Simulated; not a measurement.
# Cu3Ge: a trial structure relaxed, part 2 of 3

Where does Cu3Ge go from the start given, structure listed in a database for this formula (Pmmn, No. 59)?

DFT PBE, scalar-relativistic, plane waves, PAW.

### Step 3. Rough relaxation on the coarse mesh

Changes to input.yaml since step 2:

```diff
@@ -27 +27,6 @@
   eigenvalues: true
+relax:
+  adjacent_minimum: "off"
+  f_tol: 0.04
+  max_steps: 70
+  cell: { stress_tol: 0.4 }
```

Started as:

```sh
dft run input.yaml --threads 1 --pin off --max-ram 2560MiB --backend cpu --events-out ev --progress --plain --runs-dir out
```

Standard output:

```text
Warning: RAYON_NUM_THREADS=1 ignored (pool sized by the plan → 1); use --threads N
Engine: dft, x86_64-unknown-linux-gnu
Pseudopotentials: kind: paw
Pseudopotential: Cu, paw, valence charge 19, recommended cutoff 420 eV (normal), Cu.paw
Pseudopotential: Ge, paw, valence charge 14, recommended cutoff 420 eV (normal), Ge.paw
Functional definition: PBE
  parameter kappa = 0.804
  parameter beta = 0.06672455060314922
  exchange = pbe_x(kappa = kappa, mu = beta*pi^2/3)
  correlation = pbe_c(beta = beta)
Crystal: 8 atoms, lattice volume = 98.697 Å³
Basis set: ecut = 420 eV, 1923 PW (Γ), exchange–correlation on 60×72×64 points (8 copies of the dense FFT grid, shifted against one another)
Bands: 86, of which v1, the nominal top of the filled ones, is band 71 counted from 1 (70 counted from 0)
Symmetry: 8 space group operations
Space group: Pmmn (ITA 59), of the structure as read, at distance tolerance 4.6e-5 Å
k-points: 27 of 64
Non-local potential: Cu, projectors of the file, l = 0: 3, l = 1: 2, l = 2: 3, l = 3: 1
Non-local potential: Ge, projectors of the file, l = 0: 2, l = 1: 2, l = 2: 3, l = 3: 1
PAW form: soft (Blöchl's): semilocal exchange-correlation on the pseudo side does not see the compensation charge
PAW one-centre angular grid: Cu, 590 points (default); XC on 64 Gauss nodes
PAW one-centre angular grid: Ge, 590 points (default); XC on 64 Gauss nodes
Initial density: superposition of atomic densities (neutral atoms: chi_scale 0, normalization atom), corrected by the library's trained network
Initial wavefunctions: pseudopotential atomic-orbital guess
Functional: x = pbe(κ = 0.804, μ = 0.2195149727645171), c = pbe(β = 0.06672455060314922)
SCF iter   1: F=—  HF=-48340.953288 eV  |F-HF|=—  |Δ(HF+E_count)|=         —  Δρ=2.69e-3  dr2=4.80e-3  ethr=1.77e-3  ⟨swp⟩=4.7  Hψ=6994  notcnv=0  defer=107
preconditioner: auto → Kerker (q_TF=auto, 2.899 Å⁻¹)  [metal: Δε(μ)=0.045 eV  Ē_g=14.387 eV  σ=0.100 eV  W_gap=0.25  n_scr=38 (ndim 8)  ℏωp=36.2 eV  f_vac=0.000  D(μ)=2.27/eV (n_scr^D=14)]
SCF iter   2: F=—  HF=-48340.953324 eV  |F-HF|=—  |Δ(HF+E_count)|=   3.65e-5  Δρ=1.40e-3  dr2=1.40e-3  ethr=3.38e-6  ⟨swp⟩=2.0  Hψ=3602  notcnv=0  defer=126
SCF iter   3: F=—  HF=-48340.953297 eV  |F-HF|=—  |Δ(HF+E_count)|=   2.77e-5  Δρ=7.63e-4  dr2=5.39e-4  ethr=9.86e-7  ⟨swp⟩=2.0  Hψ=3100  notcnv=0  defer=126
SCF iter   4: F=—  HF=-48340.953207 eV  |F-HF|=—  |Δ(HF+E_count)|=   8.93e-5  Δρ=1.81e-4  dr2=3.54e-5  ethr=3.80e-7  ⟨swp⟩=2.0  Hψ=2903  notcnv=0  defer=126
SCF iter   5: F=—  HF=-48340.953221 eV  |F-HF|=—  |Δ(HF+E_count)|=   1.40e-5  Δρ=5.94e-5  dr2=3.39e-6  ethr=2.50e-8  ⟨swp⟩=2.0  Hψ=3082  notcnv=0  defer=126
SCF iter   6: F=—  HF=-48340.953221 eV  |F-HF|=—  |Δ(HF+E_count)|=   7.76e-7  Δρ=2.71e-5  dr2=5.49e-7  ethr=2.39e-9  ⟨swp⟩=2.0  Hψ=3368  notcnv=0  defer=126
SCF iter   7: F=—  HF=-48340.953220 eV  |F-HF|=—  |Δ(HF+E_count)|=   1.90e-7  Δρ=1.55e-5  dr2=1.91e-7  ethr=7.04e-11  ⟨swp⟩=8.4  Hψ=10670  notcnv=0
SCF iter   8: F=-48340.953221 eV  HF=-48340.953221 eV  |F-HF|=2.66e-8  |Δ(HF+E_count)|=   7.13e-8  Δρ=6.07e-6  dr2=2.52e-8  ethr=7.04e-11  ⟨swp⟩=4.0  Hψ=7171  notcnv=0
SCF 1 converged in 8 iterations: F = -48340.953221 eV  dr2 = 2.52e-8
relax step   1: F+E_penalty+E_count = -48340.95322051 eV  Δ(F+E_penalty+E_count) = +0.000e0 eV  max|allowed force component| = 1.201e-1 eV/Å  Δτ_max = 0.0000 Å  P = +6.079 GPa  Ω = 98.697 Å³  (8 SCF iters, dr2 threshold 1.00e-7 eV, accepted)
Crystal: 8 atoms, lattice volume = 101.324 Å³
Basis set: ecut = 420 eV, 1983 PW (Γ), exchange–correlation on 60×72×64 points (8 copies of the dense FFT grid, shifted against one another)
Initial density: handed on by an earlier stage of this run
Initial wavefunctions: those handed on with the density
iter 1 solved again at ethr=3.98e-5 eV; its pass at ethr=3.10e-3 eV (dr2=5.65e-2 eV) is discarded
SCF iter   1: F=—  HF=-48341.041139 eV  |F-HF|=—  |Δ(HF+E_count)|=         —  Δρ=8.92e-3  dr2=5.71e-2  ethr=3.98e-5  ⟨swp⟩=2.1  Hψ=8923  notcnv=0
preconditioner: auto → Kerker (q_TF=auto, 2.886 Å⁻¹)  [metal: Δε(μ)=0.041 eV  Ē_g=14.234 eV  σ=0.100 eV  W_gap=0.23  n_scr=38 (ndim 8)  ℏωp=35.8 eV  f_vac=0.000  D(μ)=2.44/eV (n_scr^D=18)]
SCF iter   2: F=—  HF=-48341.031622 eV  |F-HF|=—  |Δ(HF+E_count)|=   9.52e-3  Δρ=1.93e-3  dr2=4.44e-3  ethr=3.98e-5  ⟨swp⟩=2.0  Hψ=3055  notcnv=0
SCF iter   3: F=—  HF=-48341.029875 eV  |F-HF|=—  |Δ(HF+E_count)|=   1.75e-3  Δρ=1.54e-3  dr2=2.65e-3  ethr=3.13e-6  ⟨swp⟩=2.0  Hψ=3110  notcnv=0
SCF iter   4: F=—  HF=-48341.029424 eV  |F-HF|=—  |Δ(HF+E_count)|=   4.51e-4  Δρ=3.98e-4  dr2=1.18e-4  ethr=1.87e-6  ⟨swp⟩=2.0  Hψ=2875  notcnv=0
SCF iter   5: F=—  HF=-48341.029471 eV  |F-HF|=—  |Δ(HF+E_count)|=   4.64e-5  Δρ=1.14e-4  dr2=1.23e-5  ethr=8.34e-8  ⟨swp⟩=2.0  Hψ=3273  notcnv=0
SCF iter   6: F=—  HF=-48341.029472 eV  |F-HF|=—  |Δ(HF+E_count)|=   1.02e-6  Δρ=5.79e-5  dr2=2.98e-6  ethr=8.63e-9  ⟨swp⟩=2.0  Hψ=3587  notcnv=0
SCF iter   7: F=-48341.029471 eV  HF=-48341.029471 eV  |F-HF|=2.53e-7  |Δ(HF+E_count)|=   1.08e-6  Δρ=1.70e-5  dr2=2.63e-7  ethr=5.63e-10  ⟨swp⟩=5.1  Hψ=9073  notcnv=0
SCF 2 converged in 7 iterations: F = -48341.029471 eV  dr2 = 2.63e-7
relax step   2: F+E_penalty+E_count = -48341.02947058 eV  Δ(F+E_penalty+E_count) = -7.625e-2 eV  max|allowed force component| = 7.339e-2 eV/Å  Δτ_max = 0.0049 Å  P = +2.259 GPa  Ω = 101.324 Å³  energy of the carried Pulay correction = -1.712e-3 eV  (7 SCF iters, dr2 threshold 8.00e-7 eV, accepted)
Crystal: 8 atoms, lattice volume = 102.997 Å³
Basis set: ecut = 420 eV, 2013 PW (Γ), exchange–correlation on 60×72×64 points (8 copies of the dense FFT grid, shifted against one another)
iter 1 solved again at ethr=1.61e-5 eV; its pass at ethr=3.10e-3 eV (dr2=2.29e-2 eV) is discarded
SCF iter   1: F=—  HF=-48341.052323 eV  |F-HF|=—  |Δ(HF+E_count)|=         —  Δρ=5.60e-3  dr2=2.31e-2  ethr=1.61e-5  ⟨swp⟩=2.0  Hψ=9253  notcnv=0
preconditioner: auto → Kerker (q_TF=auto, 2.878 Å⁻¹)  [metal: Δε(μ)=0.016 eV  Ē_g=14.098 eV  σ=0.100 eV  W_gap=0.09  n_scr=38 (ndim 8)  ℏωp=35.5 eV  f_vac=0.000  D(μ)=2.60/eV (n_scr^D=18)]
SCF iter   2: F=—  HF=-48341.048492 eV  |F-HF|=—  |Δ(HF+E_count)|=   3.83e-3  Δρ=1.32e-3  dr2=2.04e-3  ethr=1.61e-5  ⟨swp⟩=2.0  Hψ=3027  notcnv=0
SCF iter   3: F=—  HF=-48341.047751 eV  |F-HF|=—  |Δ(HF+E_count)|=   7.41e-4  Δρ=9.91e-4  dr2=1.13e-3  ethr=1.43e-6  ⟨swp⟩=2.0  Hψ=3130  notcnv=0
SCF iter   4: F=—  HF=-48341.047542 eV  |F-HF|=—  |Δ(HF+E_count)|=   2.09e-4  Δρ=2.52e-4  dr2=5.39e-5  ethr=7.97e-7  ⟨swp⟩=2.0  Hψ=2903  notcnv=0
SCF iter   5: F=—  HF=-48341.047547 eV  |F-HF|=—  |Δ(HF+E_count)|=   5.24e-6  Δρ=5.22e-5  dr2=3.29e-6  ethr=3.80e-8  ⟨swp⟩=2.0  Hψ=3301  notcnv=0
SCF iter   6: F=—  HF=-48341.047548 eV  |F-HF|=—  |Δ(HF+E_count)|=   7.27e-7  Δρ=2.49e-5  dr2=7.42e-7  ethr=5.63e-10  ⟨swp⟩=5.1  Hψ=9277  notcnv=0
SCF iter   7: F=-48341.047547 eV  HF=-48341.047547 eV  |F-HF|=4.54e-8  |Δ(HF+E_count)|=   4.23e-7  Δρ=8.34e-6  dr2=6.84e-8  ethr=5.23e-10  ⟨swp⟩=5.0  Hψ=8784  notcnv=0
SCF 3 converged in 7 iterations: F = -48341.047547 eV  dr2 = 6.84e-8
relax step   3: F+E_penalty+E_count = -48341.04754727 eV  Δ(F+E_penalty+E_count) = -1.808e-2 eV  max|allowed force component| = 2.623e-2 eV/Å  Δτ_max = 0.0063 Å  P = +0.114 GPa  Ω = 102.997 Å³  energy of the carried Pulay correction = -2.779e-3 eV  (7 SCF iters, dr2 threshold 8.00e-7 eV, accepted)
Crystal: 8 atoms, lattice volume = 103.046 Å³
Basis set: ecut = 420 eV, 2005 PW (Γ), exchange–correlation on 60×72×64 points (8 copies of the dense FFT grid, shifted against one another)
iter 1 solved again at ethr=3.68e-7 eV; its pass at ethr=3.10e-3 eV (dr2=5.23e-4 eV) is discarded
SCF iter   1: F=—  HF=-48341.049387 eV  |F-HF|=—  |Δ(HF+E_count)|=         —  Δρ=9.24e-4  dr2=5.29e-4  ethr=3.68e-7  ⟨swp⟩=2.0  Hψ=11172  notcnv=0
preconditioner: auto → Kerker (q_TF=auto, 2.878 Å⁻¹)  [metal: Δε(μ)=0.031 eV  Ē_g=14.071 eV  σ=0.100 eV  W_gap=0.17  n_scr=38 (ndim 8)  ℏωp=35.5 eV  f_vac=0.000  D(μ)=2.53/eV (n_scr^D=18)]
SCF iter   2: F=—  HF=-48341.049245 eV  |F-HF|=—  |Δ(HF+E_count)|=   1.42e-4  Δρ=5.43e-4  dr2=2.13e-4  ethr=3.68e-7  ⟨swp⟩=1.0  Hψ=2322  notcnv=0
SCF iter   3: F=—  HF=-48341.049180 eV  |F-HF|=—  |Δ(HF+E_count)|=   6.50e-5  Δρ=1.30e-4  dr2=1.53e-5  ethr=1.50e-7  ⟨swp⟩=2.1  Hψ=3761  notcnv=0
SCF iter   4: F=—  HF=-48341.049177 eV  |F-HF|=—  |Δ(HF+E_count)|=   2.98e-6  Δρ=6.46e-5  dr2=2.71e-6  ethr=1.07e-8  ⟨swp⟩=2.0  Hψ=3188  notcnv=0
iter 5 did not close the SCF: its close was put off for the readings that it lacked (scf_convergence_deferred on its scf_iter line)
SCF iter   5: F=-48341.049176 eV  HF=-48341.049176 eV  |F-HF|=1.49e-7  |Δ(HF+E_count)|=   6.37e-7  Δρ=1.27e-5  dr2=2.17e-7  ethr=1.91e-9  ⟨swp⟩=2.0  Hψ=3203  notcnv=0
SCF iter   6: F=-48341.049176 eV  HF=-48341.049176 eV  |F-HF|=2.98e-8  |Δ(HF+E_count)|=   5.71e-8  Δρ=3.86e-6  dr2=2.06e-8  ethr=1.53e-10  ⟨swp⟩=2.0  Hψ=6851  notcnv=0
SCF 4 converged in 6 iterations: F = -48341.049176 eV  dr2 = 2.06e-8
relax step   4: F+E_penalty+E_count = -48341.04917628 eV  Δ(F+E_penalty+E_count) = -1.629e-3 eV  max|allowed force component| = 3.566e-3 eV/Å  Δτ_max = 0.0060 Å  P = +0.057 GPa  Ω = 103.046 Å³  energy of the carried Pulay correction = -2.810e-3 eV  (6 SCF iters, dr2 threshold 8.00e-7 eV, accepted)
Basis set: ecut = 420 eV, 2005 PW (Γ), exchange–correlation on 60×80×64 points (8 copies of the dense FFT grid, shifted against one another)
Initial wavefunctions: pseudopotential atomic-orbital guess (no wavefunctions were taken with the density)
iter 1 solved again at ethr=3.33e-8 eV; its pass at ethr=3.10e-3 eV (dr2=4.73e-5 eV) is discarded
SCF iter   1: F=—  HF=-48341.045707 eV  |F-HF|=—  |Δ(HF+E_count)|=         —  Δρ=1.41e-3  dr2=4.41e-5  ethr=3.33e-8  ⟨swp⟩=3.1  Hψ=13685  notcnv=0
preconditioner: auto → Kerker (q_TF=auto, 2.878 Å⁻¹)  [metal: Δε(μ)=0.033 eV  Ē_g=14.071 eV  σ=0.100 eV  W_gap=0.18  n_scr=38 (ndim 8)  ℏωp=35.5 eV  f_vac=0.000  D(μ)=2.53/eV (n_scr^D=18)]
SCF iter   2: F=—  HF=-48341.049999 eV  |F-HF|=—  |Δ(HF+E_count)|=   4.29e-3  Δρ=7.18e-4  dr2=1.19e-5  ethr=3.11e-8  ⟨swp⟩=1.0  Hψ=2323  notcnv=0
SCF iter   3: F=—  HF=-48341.051451 eV  |F-HF|=—  |Δ(HF+E_count)|=   1.45e-3  Δρ=2.33e-5  dr2=1.04e-7  ethr=8.40e-9  ⟨swp⟩=1.0  Hψ=2323  notcnv=0
SCF iter   4: F=—  HF=-48341.051451 eV  |F-HF|=—  |Δ(HF+E_count)|=   5.42e-7  Δρ=5.97e-6  dr2=2.56e-8  ethr=7.30e-11  ⟨swp⟩=2.0  Hψ=4236  notcnv=0
iter 5 did not close the SCF: its close was put off for the readings that it lacked (scf_convergence_deferred on its scf_iter line)
SCF iter   5: F=-48341.051451 eV  HF=-48341.051451 eV  |F-HF|=8.80e-10  |Δ(HF+E_count)|=   1.06e-8  Δρ=2.03e-6  dr2=1.21e-9  ethr=1.80e-11  ⟨swp⟩=2.0  Hψ=3167  notcnv=0
SCF iter   6: F=-48341.051451 eV  HF=-48341.051451 eV  |F-HF|=1.38e-10  |Δ(HF+E_count)|=   1.48e-9  Δρ=6.01e-7  dr2=1.63e-10  ethr=1.00e-12  ⟨swp⟩=2.1  Hψ=7553  notcnv=0
SCF 5 converged in 6 iterations: F = -48341.051451 eV  dr2 = 1.63e-10
relax step   5: F+E_penalty+E_count = -48341.05145148 eV  Δ(F+E_penalty+E_count) = -2.275e-3 eV  max|allowed force component| = 3.531e-3 eV/Å  Δτ_max = 0.0000 Å  P = +0.032 GPa  Ω = 103.046 Å³  stress off target by 1.04e-1 GPa  SCF on the basis re-selected at this cell (its energy is not comparable with the rows above)  (6 SCF iters)
basis re-selected at this cell: Δ(F+E_penalty+E_count) = -2.275e-3 eV, ΔP = -0.026 GPa vs the last step (what re-selecting the basis moved, of the pressure what is left beyond the Pulay correction that the steps carried, after the strain that the cell walked since its last selection, with what the two solves' SCF thresholds leave and, on support functions, any second-order correction that the steps lacked; it is no measure of the basis error at this ecutwfc). The dense FFT grid was sized anew with the basis: this SCF ran on 30×40×32 points, the steps before it on 30×36×32, so part of this shift can come from that change (see relax.cell in the input reference). This SCF's stress stands 1.04e-1 GPa from its target on what of the cell is left free (relax.cell.stress_tol is 4.00e-1 GPa) and its largest allowed force component is 3.53e-3 eV/Å (relax.f_tol is 4.00e-2 eV/Å): within both
SCF converged after 6 iterations
Free energy (F): -48341.051451 eV
Harris-Foulkes:  -48341.051451 eV  (|F-HF|=1.38e-10)
Internal energy: -48341.038782 eV  (E = F + TS)
E sigma→0 (E₀):  -48341.045117 eV
Entropy (-TS):   -0.012670 eV (-1.584 meV/atom)
Fermi energy:    15.910819 eV
--- Per-component energies (eV) ---
  E_band       = -2376.788870
  E_kinetic    = 2022.597453
  E_local      = -29242.215064  (includes V_loc(G=0)·N_el)
  E_nonlocal   = 3187.944810
  E_hartree    = 12917.054743
  E_xc         = -688.178743
  E_vxc        = -822.481221  (∫ρ·V_xc dr)
  E_paw        = -14027.895020  (= ΣΔE_a)
  E_vpaw       = -3356.748125  (= ΣTr[D̂ρ^β])
  E_aug_tail   = 0.001824  (compensation charges beyond the density's cutoff)
  E_ewald      = -22510.348785
  E_smearing   = -0.012670  (= −TS)
  E_closure    = 0.000000  (closes the sum)
  Σ components = -48341.051451   (vs F -48341.051451, Δ=0.00e0)
--- Forces (eV/Å), atoms counted from 1 ---
  atom   1  Cu     0.00000000     0.00000000    -0.00353079
  atom   2  Cu    -0.00000000     0.00000000     0.00353079
  atom   3  Cu     0.00000000    -0.00224156    -0.00333996
  atom   4  Cu    -0.00000000     0.00224156    -0.00333996
  atom   5  Cu    -0.00000000     0.00224156     0.00333996
  atom   6  Cu     0.00000000    -0.00224156     0.00333996
  atom   7  Ge    -0.00000000     0.00000000     0.00259382
  atom   8  Ge     0.00000000     0.00000000    -0.00259382
  max |Σ_I F_I| component: 8.67e-19 eV/Å
--- Stress (GPa, compression-positive) ---
        0.103888      -0.000000       0.000000
       -0.000000      -0.040331      -0.000000
        0.000000      -0.000000       0.032146
  P = ⅓ Tr σ = 0.0319 GPa (0.319 kbar)
--- Band table (eV; the first three rows and the last of 27) ---
  k-point 0: bands = ["-96.9183", "-96.9158", "-96.9137", "-96.9116", "-96.8732", "-96.8728", "-54.3369", "-54.3276", "-54.3273", "-54.3182", "-54.3135", "-54.3047", "-54.3032", "-54.2948", "-54.2696", "-54.2623", "-54.2601", "-54.2589", "-54.2490", "-54.2425", "-54.2400", "-54.2340", "-54.2329", "-54.2232", "-8.7292", "-8.7279", "-8.7252", "-8.7242", "-8.7241", "-8.7233", "-8.7212", "-8.7185", "-8.7180", "-8.7129", "4.0369", "6.9767", "9.6521", "10.9266", "11.1596", "11.3490", "11.4709", "11.5159", "11.5325", "11.6951", "11.8671", "12.1239", "12.2192", "12.2565", "12.4443", "12.5031", "12.5137", "12.7637", "12.8072", "12.8986", "13.0448", "13.1917", "13.2158", "13.2672", "13.3054", "13.4455", "13.4964", "13.5057", "13.5152", "13.5906", "13.6453", "13.8829", "13.8936", "14.1788", "14.4195", "15.2367", "16.7956", "16.9956", "17.6739", "18.3578", "18.5042", "19.6617", "19.8674", "20.6344", "21.6156", "21.9942", "22.2682", "23.8617", "24.3441", "25.0774", "25.7630", "25.9148"]
  k-point 1: bands = ["-96.9182", "-96.9158", "-96.9138", "-96.9116", "-96.8732", "-96.8729", "-54.3363", "-54.3276", "-54.3256", "-54.3184", "-54.3139", "-54.3056", "-54.3042", "-54.2948", "-54.2677", "-54.2620", "-54.2607", "-54.2580", "-54.2499", "-54.2441", "-54.2392", "-54.2361", "-54.2331", "-54.2216", "-8.7292", "-8.7268", "-8.7249", "-8.7244", "-8.7241", "-8.7238", "-8.7211", "-8.7187", "-8.7184", "-8.7130", "4.4219", "6.7432", "9.7282", "10.0179", "11.0187", "11.1568", "11.5308", "11.5520", "11.8450", "11.9265", "12.0280", "12.0293", "12.0779", "12.1716", "12.2798", "12.5421", "12.5502", "12.7559", "12.8059", "12.8137", "12.8574", "13.1445", "13.1865", "13.2557", "13.2567", "13.3347", "13.3569", "13.4102", "13.6434", "13.7417", "13.8160", "13.8489", "13.9408", "14.3925", "14.6348", "15.4077", "16.2494", "17.1212", "17.8101", "18.0658", "18.6949", "20.3120", "20.3349", "20.4163", "21.0456", "22.3705", "23.3431", "23.5653", "24.4067", "24.9251", "25.1414", "25.8064"]
  k-point 2: bands = ["-96.9180", "-96.9158", "-96.9139", "-96.9116", "-96.8731", "-96.8731", "-54.3356", "-54.3275", "-54.3234", "-54.3191", "-54.3142", "-54.3064", "-54.3051", "-54.2949", "-54.2649", "-54.2620", "-54.2611", "-54.2574", "-54.2506", "-54.2464", "-54.2386", "-54.2381", "-54.2331", "-54.2201", "-8.7289", "-8.7256", "-8.7252", "-8.7251", "-8.7240", "-8.7234", "-8.7210", "-8.7189", "-8.7187", "-8.7131", "5.1549", "6.0268", "9.2623", "10.6866", "10.8286", "11.0359", "11.0990", "11.6323", "11.7553", "11.8505", "11.9586", "12.0398", "12.2282", "12.2292", "12.4094", "12.4832", "12.5521", "12.5623", "12.7720", "12.7964", "12.9246", "13.0782", "13.1172", "13.2281", "13.2288", "13.2892", "13.3542", "13.3690", "13.6847", "13.7412", "13.8406", "13.9881", "14.2140", "14.4289", "14.4523", "15.3701", "16.3719", "16.4037", "17.1266", "18.2081", "19.7770", "20.5464", "20.7003", "21.1234", "21.7560", "22.7454", "23.5374", "23.6242", "23.6322", "23.8879", "24.6608", "25.6617"]
  k-point 26: bands = ["-96.9148", "-96.9148", "-96.9147", "-96.9147", "-96.8732", "-96.8732", "-54.3278", "-54.3278", "-54.3245", "-54.3245", "-54.3050", "-54.3050", "-54.3024", "-54.3024", "-54.2756", "-54.2756", "-54.2563", "-54.2563", "-54.2405", "-54.2405", "-54.2383", "-54.2383", "-54.2290", "-54.2290", "-8.7273", "-8.7273", "-8.7248", "-8.7248", "-8.7210", "-8.7210", "-8.7197", "-8.7197", "-8.7159", "-8.7159", "6.6619", "6.6619", "9.7185", "9.7185", "10.1913", "10.1913", "10.8737", "10.8737", "11.7999", "11.7999", "12.1352", "12.1352", "12.2663", "12.2663", "12.4580", "12.4580", "12.5947", "12.5947", "12.8049", "12.8049", "12.8640", "12.8640", "13.1353", "13.1353", "13.1551", "13.1551", "13.4439", "13.4439", "13.6869", "13.6869", "13.7016", "13.7016", "13.8580", "13.8580", "13.9950", "13.9950", "14.0405", "14.0405", "20.8306", "20.8306", "20.9437", "20.9437", "22.4271", "22.4271", "22.9026", "22.9026", "24.8489", "24.8489", "25.5824", "25.5824", "26.2271", "26.2271"]
--- Relaxed structure (4 steps of the walk, 4 accepted, 1 SCFs on fresh bases) ---
  F+E_penalty+E_count = -48341.05145148 eV   max|allowed force component| = 3.531e-3 eV/Å   (the final SCF, on the basis selected at the relaxed cell)
  cell:  # Å, volume = 103.0455 Å³
    - [4.179335219934232, 0.0, 0.0]
    - [0.0, 5.3917407783060725, 0.0]
    - [0.0, 0.0, 4.572912644894224]
  atoms:
    - { symbol: Cu, position: [0.0, 0.49999999999999994, 0.16711420940016397] }
    - { symbol: Cu, position: [0.49999999999999994, 0.0, 0.832885790599836] }
    - { symbol: Cu, position: [0.49999999999999994, 0.24895632007871704, 0.33606434287965603] }
    - { symbol: Cu, position: [0.49999999999999994, 0.7510436799212827, 0.33606434287965603] }
    - { symbol: Cu, position: [0.0, 0.2510436799212829, 0.6639356571203442] }
    - { symbol: Cu, position: [0.0, 0.748956320078717, 0.6639356571203442] }
    - { symbol: Ge, position: [0.49999999999999994, 0.49999999999999994, 0.8274963153048966] }
    - { symbol: Ge, position: [0.0, 0.0, 0.17250368469510338] }
```

Wall time 2.2 min (1 thread of AMD EPYC 7R43 (Zen 3), shared host); peak memory 0.56 GiB.

The steps of the relaxation:

```
step  E - E(step 1) (eV/cell)  largest force component (eV/Å)  pressure (GPa)  volume (Å³)
   1                   0.0000                          0.1201            6.08        98.70
   2                  -0.0762                          0.0734            2.26       101.32
   3                  -0.0943                          0.0262            0.11       103.00
   4                  -0.0960                          0.0036            0.06       103.05
   5                  -0.0982                          0.0035            0.03       103.05
```

Step 1 is the start. Step 5 repeats the geometry before it on a plane-wave basis chosen anew for that cell, so its energy need not be comparable with the rows above.

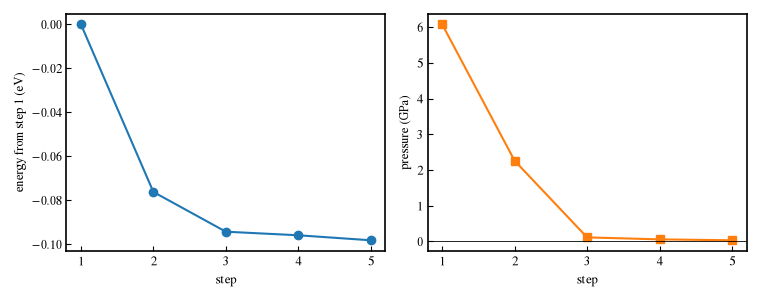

Energy and pressure along the relaxation.

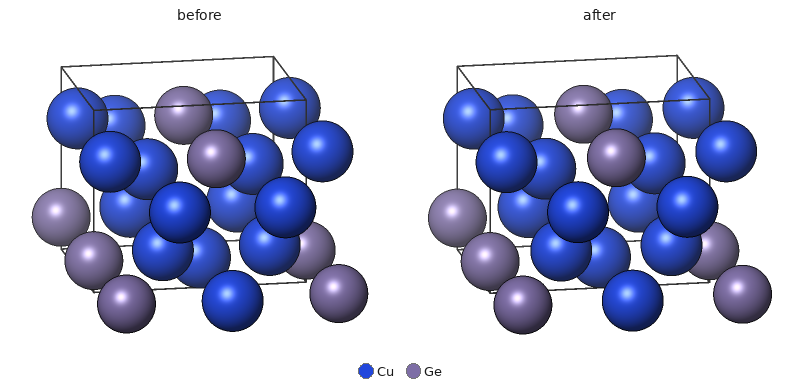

Before and after, at one scale.

|  | before | after | change |
| --- | --- | --- | --- |
| a (Å) | 4.171 | 4.179 | +0.2 % |
| b (Å) | 5.211 | 5.392 | +3.5 % |
| c (Å) | 4.541 | 4.573 | +0.7 % |
| volume (Å³/atom) | 12.34 | 12.88 | +4.4 % |
| shortest distance (Å) | 2.557 | 2.572 | +0.6 % |
| space group (0.01 Å) | Pmmn | Pmmn | same |

Forces and stress were held to the start's 8 operations: a distortion of lower symmetry was not tested.

[end of part 2 of 3]
